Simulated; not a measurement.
## Ru (P6_3/mmc, 2 atoms in the cell): energy less the reference against strain, fitted and tested on a withheld row

System: Ru (P6_3/mmc, 2 atoms in the cell), 2 Ru in the cell. From the study “Ru (P6_3/mmc, 2 atoms in the cell) under uniaxial strain along c”.

Method: DFT PBEsol, scalar-relativistic, plane waves, PAW; PAW set soft_1. Settings shared by all rows: cutoff 420 eV. The PAW files were made for PBE; the program adapts parts of them to the functional of the run, but their partial waves stay those of PBE, an approximation that was not tested in this session. Only the zone centre was solved, so an instability at another wavevector cannot show here.

Stress is positive in compression; energies are extrapolated to zero smearing, and E0 is that at rest; the edges not held and the atoms are relaxed in each cell; all runs use 18×18×12 k points and Methfessel-Paxton smearing of 0.2 eV.

Results; the value marked ? is withheld:

```
strain (%)  energy less the reference (meV/atom)
        -4                                 43.31
        -3                                 24.09
        -2                                 10.56
        -1                                  2.59
         0                                  0.00
         1                                  2.48
         2                                  9.73
         3                                     ?
         4                                 37.37
```

What energy less the reference should the row at strain = 3 % hold? Fit a suitable law to the other rows.

**Law.** Counted from rest, the energy starts with the square of the strain, and a cubic term holds the first anharmonic part. In symbols, E = c2 x² + c3 x³, x in %, with energy less the reference in meV/atom.

**Fit.** Least squares on 7 rows gives c2 = 2.524 and c3 = -0.046847.

| strain (%) | computed | fit | computed − fit |
| --- | --- | --- | --- |
| -4 | 43.31 | 43.382 | -0.072 |
| -3 | 24.09 | 23.981 | 0.109 |
| -2 | 10.56 | 10.471 | 0.089 |
| -1 | 2.59 | 2.571 | 0.019 |
| 1 | 2.48 | 2.477 | 0.003 |
| 2 | 9.73 | 9.721 | 0.009 |
| 4 | 37.37 | 37.386 | -0.016 |

The cubic term is negative, so stretching costs less than compression of the same size.

**Prediction.** At strain = 3 % the law predicts 21.451 meV/atom. The computed value is 21.44 meV/atom, 0.011 below the prediction. The row lies between fitted rows, so this is an interpolation. The miss is smaller than the rms residual of the fit, 0.061.

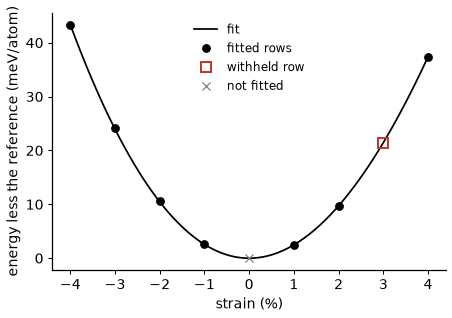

The rows, the fitted law and the withheld row.

Wall times in the study that this comes from, which may hold more runs than are used here (PBEsol, Ru, 2 atoms, cutoff 420 eV), all on 4 threads of Intel Xeon at 2.50GHz (Skylake/Cascade Lake), shared host:

| run | k-mesh | runs | wall time |
| --- | --- | --- | --- |
| cell relaxation | 18×18×10 | 1 | 25 s |
| cell relaxation | 18×18×12 | 9 | 21 to 73 s each |
| DFPT phonons | 18×18×12 | 9 | 55 to 87 s each |

[Logs are printed without paths, hosts, clocks, repeated set-up lines and the standing remarks that a program may print on its own settings, such as how far it seeks lower states.]

[Hosts, paths, dates, database ids (printed as entryN), source tags and the programs' standing remarks are cut or masked in the printed files.]
